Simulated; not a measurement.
# LaIrSi (LaSiIr-type): from the first guess to the electronic structure, part 3 of 4

Aim: bring LaIrSi (LaSiIr-type) to zero pressure, then compute its bands, density of states and charges.

DFT r²SCAN, scalar-relativistic, plane waves, PAW (the target; the first runs use scalar-relativistic PBE).

### 4 Next volume: 22.026 Å³/atom, atoms relaxed

The input, input.yaml:

```yaml
crystal:
  lattice:
    - [6.417627736, 0.0, 0.0]
    - [0.0, 6.417627736, 0.0]
    - [0.0, 0.0, 6.417627736]
  atoms:
    - { symbol: La, position: [0.139866531, 0.139866531, 0.139866531] }
    - { symbol: La, position: [0.360133469, 0.860133469, 0.639866531] }
    - { symbol: La, position: [0.639866531, 0.360133469, 0.860133469] }
    - { symbol: La, position: [0.860133469, 0.639866531, 0.360133469] }
    - { symbol: Si, position: [0.8432431381, 0.8432431381, 0.8432431381] }
    - { symbol: Si, position: [0.6567568619, 0.1567568619, 0.3432431381] }
    - { symbol: Si, position: [0.3432431381, 0.6567568619, 0.1567568619] }
    - { symbol: Si, position: [0.1567568619, 0.3432431381, 0.6567568619] }
    - { symbol: Ir, position: [0.4241510866, 0.4241510866, 0.4241510866] }
    - { symbol: Ir, position: [0.0758489134, 0.5758489134, 0.9241510866] }
    - { symbol: Ir, position: [0.9241510866, 0.0758489134, 0.5758489134] }
    - { symbol: Ir, position: [0.5758489134, 0.9241510866, 0.0758489134] }
basis:
  ecutwfc: 500
  ecutrho_ratio: 4
kpoints:
  mp_grid: { grid: [4, 4, 4] }
hamiltonian:
  xc: r2scan
scf:
  occupations: { method: gaussian, width: 0.05 }
output:
  forces: true
  stress: true
  eigenvalues: true
relax:
  f_tol: 0.01
  max_steps: 40
```

Run with:

```sh
$ dft run input.yaml --threads 4 --pin off --max-ram 8192MiB --backend cpu --events-out ev --progress --plain --runs-dir out
```

What it wrote, shortened:

```text
Warning: output.stress: scf.convergence.dr2_threshold = 1e-7 eV (the SCF's general default) is looser than the 1.2e-9 eV advised for a printed stress (1e-10 eV for each atom of the cell: 12). What an SCF threshold leaves in a stress goes as its square root, and in the free energy as the [...]
Warning: RAYON_NUM_THREADS=4 ignored (pool sized by the plan → 4); use --threads N
[...]
Pseudopotentials: kind: paw
Pseudopotential: La, paw, valence charge 11, recommended cutoff 500 eV (meta_gga), La.paw
Pseudopotential: Si, paw, valence charge 4, recommended cutoff 500 eV (meta_gga), Si.paw
[...]
    - { symbol: Si, position: [0.8433121899004472, 0.8433121899004472, 0.8433121899004472] }
    - { symbol: Si, position: [0.6566878100995528, 0.15668781009955265, 0.3433121899004474] }
    - { symbol: Si, position: [0.3433121899004474, 0.6566878100995528, 0.15668781009955265] }
    - { symbol: Si, position: [0.15668781009955265, 0.3433121899004474, 0.6566878100995528] }
    - { symbol: Ir, position: [0.42414571970450027, 0.42414571970450027, 0.42414571970450027] }
    - { symbol: Ir, position: [0.07585428029549976, 0.5758542802954998, 0.9241457197045002] }
    - { symbol: Ir, position: [0.9241457197045002, 0.07585428029549976, 0.5758542802954998] }
    - { symbol: Ir, position: [0.5758542802954998, 0.9241457197045002, 0.07585428029549976] }
```

It took 36 s on 4 threads of Intel Xeon Platinum 8259CL at 2.50GHz (Skylake/Cascade Lake), shared host; peak memory 1.4 GiB.

The steps of the relaxation:

```csv
step,energy from step 1 (meV/atom),largest force component (eV/Å)
1,0.0,0.014
2,0.0,0.005
```

Step 1 is the start.

Read off: volume 22.026 Å³/atom, pressure -0.21 GPa, no gap.

### 5 Next volume: 21.988 Å³/atom, atoms relaxed

The input, input.yaml:

```yaml
crystal:
  lattice:
    - [6.4138761381, 0.0, 0.0]
    - [0.0, 6.4138761381, 0.0]
    - [0.0, 0.0, 6.4138761381]
  atoms:
    - { symbol: La, position: [0.1391638995, 0.1391638995, 0.1391638995] }
    - { symbol: La, position: [0.3608361005, 0.8608361005, 0.6391638995] }
    - { symbol: La, position: [0.6391638995, 0.3608361005, 0.8608361005] }
    - { symbol: La, position: [0.8608361005, 0.6391638995, 0.3608361005] }
    - { symbol: Si, position: [0.8433121899, 0.8433121899, 0.8433121899] }
    - { symbol: Si, position: [0.6566878101, 0.1566878101, 0.3433121899] }
    - { symbol: Si, position: [0.3433121899, 0.6566878101, 0.1566878101] }
    - { symbol: Si, position: [0.1566878101, 0.3433121899, 0.6566878101] }
    - { symbol: Ir, position: [0.4241457197, 0.4241457197, 0.4241457197] }
    - { symbol: Ir, position: [0.0758542803, 0.5758542803, 0.9241457197] }
    - { symbol: Ir, position: [0.9241457197, 0.0758542803, 0.5758542803] }
    - { symbol: Ir, position: [0.5758542803, 0.9241457197, 0.0758542803] }
basis:
  ecutwfc: 500
  ecutrho_ratio: 4
kpoints:
  mp_grid: { grid: [4, 4, 4] }
hamiltonian:
  xc: r2scan
scf:
  occupations: { method: gaussian, width: 0.05 }
output:
  forces: true
  stress: true
  eigenvalues: true
relax:
  f_tol: 0.01
  max_steps: 40
```

Run with:

```sh
$ dft run input.yaml --threads 4 --pin off --max-ram 8192MiB --backend cpu --events-out ev --progress --plain --runs-dir out
```

What it wrote, shortened:

```text
Warning: output.stress: scf.convergence.dr2_threshold = 1e-7 eV (the SCF's general default) is looser than the 1.2e-9 eV advised for a printed stress (1e-10 eV for each atom of the cell: 12). What an SCF threshold leaves in a stress goes as its square root, and in the free energy as the [...]
Warning: RAYON_NUM_THREADS=4 ignored (pool sized by the plan → 4); use --threads N
[...]
Pseudopotentials: kind: paw
Pseudopotential: La, paw, valence charge 11, recommended cutoff 500 eV (meta_gga), La.paw
Pseudopotential: Si, paw, valence charge 4, recommended cutoff 500 eV (meta_gga), Si.paw
[...]
    - { symbol: La, position: [0.8608361005, 0.6391638995000001, 0.3608361005] }
    - { symbol: Si, position: [0.8433121899, 0.8433121899, 0.8433121899] }
    - { symbol: Si, position: [0.6566878101, 0.1566878101, 0.3433121899] }
    - { symbol: Si, position: [0.3433121899, 0.6566878101, 0.1566878101] }
    - { symbol: Si, position: [0.1566878101, 0.3433121899, 0.6566878101] }
    - { symbol: Ir, position: [0.4241457196999999, 0.4241457196999999, 0.4241457196999999] }
    - { symbol: Ir, position: [0.0758542803, 0.5758542803, 0.9241457197] }
    - { symbol: Ir, position: [0.9241457197, 0.0758542803, 0.5758542803] }
    - { symbol: Ir, position: [0.5758542803, 0.9241457197, 0.0758542803] }
```

It took 34 s on 4 threads of Intel Xeon Platinum 8259CL at 2.50GHz (Skylake/Cascade Lake), shared host; peak memory 1.3 GiB.

The steps of the relaxation:

```csv
step,energy from step 1 (meV/atom),largest force component (eV/Å)
1,0.0,0.007
2,0.0,0.007
```

Step 1 is the start.

Result: volume 21.988 Å³/atom, pressure 0.01 GPa, no gap.

### 6 The volume search in one table

```csv
step,level,mesh,relaxed,volume (Å³/atom),pressure (GPa)
2,PBE,4×4×4,all,22.177,-0.10
3,r²SCAN,4×4×4,atoms,22.177,-1.02
4,r²SCAN,4×4×4,atoms,22.026,-0.21
5,r²SCAN,4×4×4,atoms,21.988,0.01
```

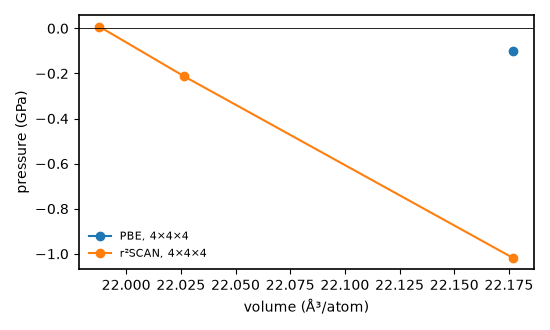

Pressure against volume, run by run.

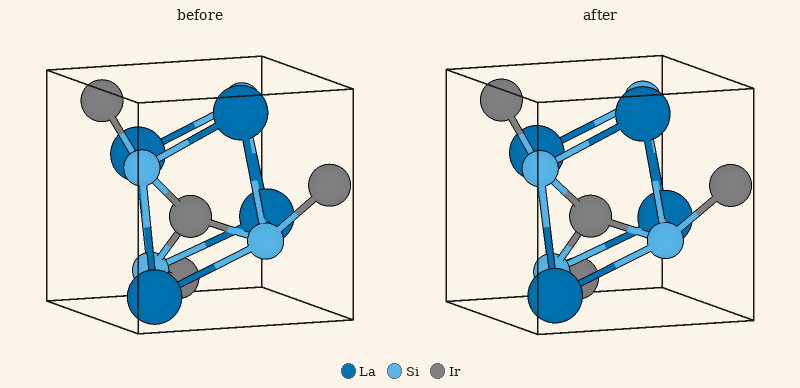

The structure before (left) and after (right), at one scale.

The cell before and after:

| cell as typed | before | after | change |
| --- | --- | --- | --- |
| a (Å) | 6.384 | 6.414 | +0.5 % |
| b (Å) | 6.384 | 6.414 | +0.5 % |
| c (Å) | 6.384 | 6.414 | +0.5 % |
| volume (Å³/atom) | 21.683 | 21.988 | +1.4 % |
| shortest distance (Å) | 2.322 | 2.332 | +0.4 % |
| space group | P2_13 | P2_13 | same |

(Continued in part 4 of 4.)
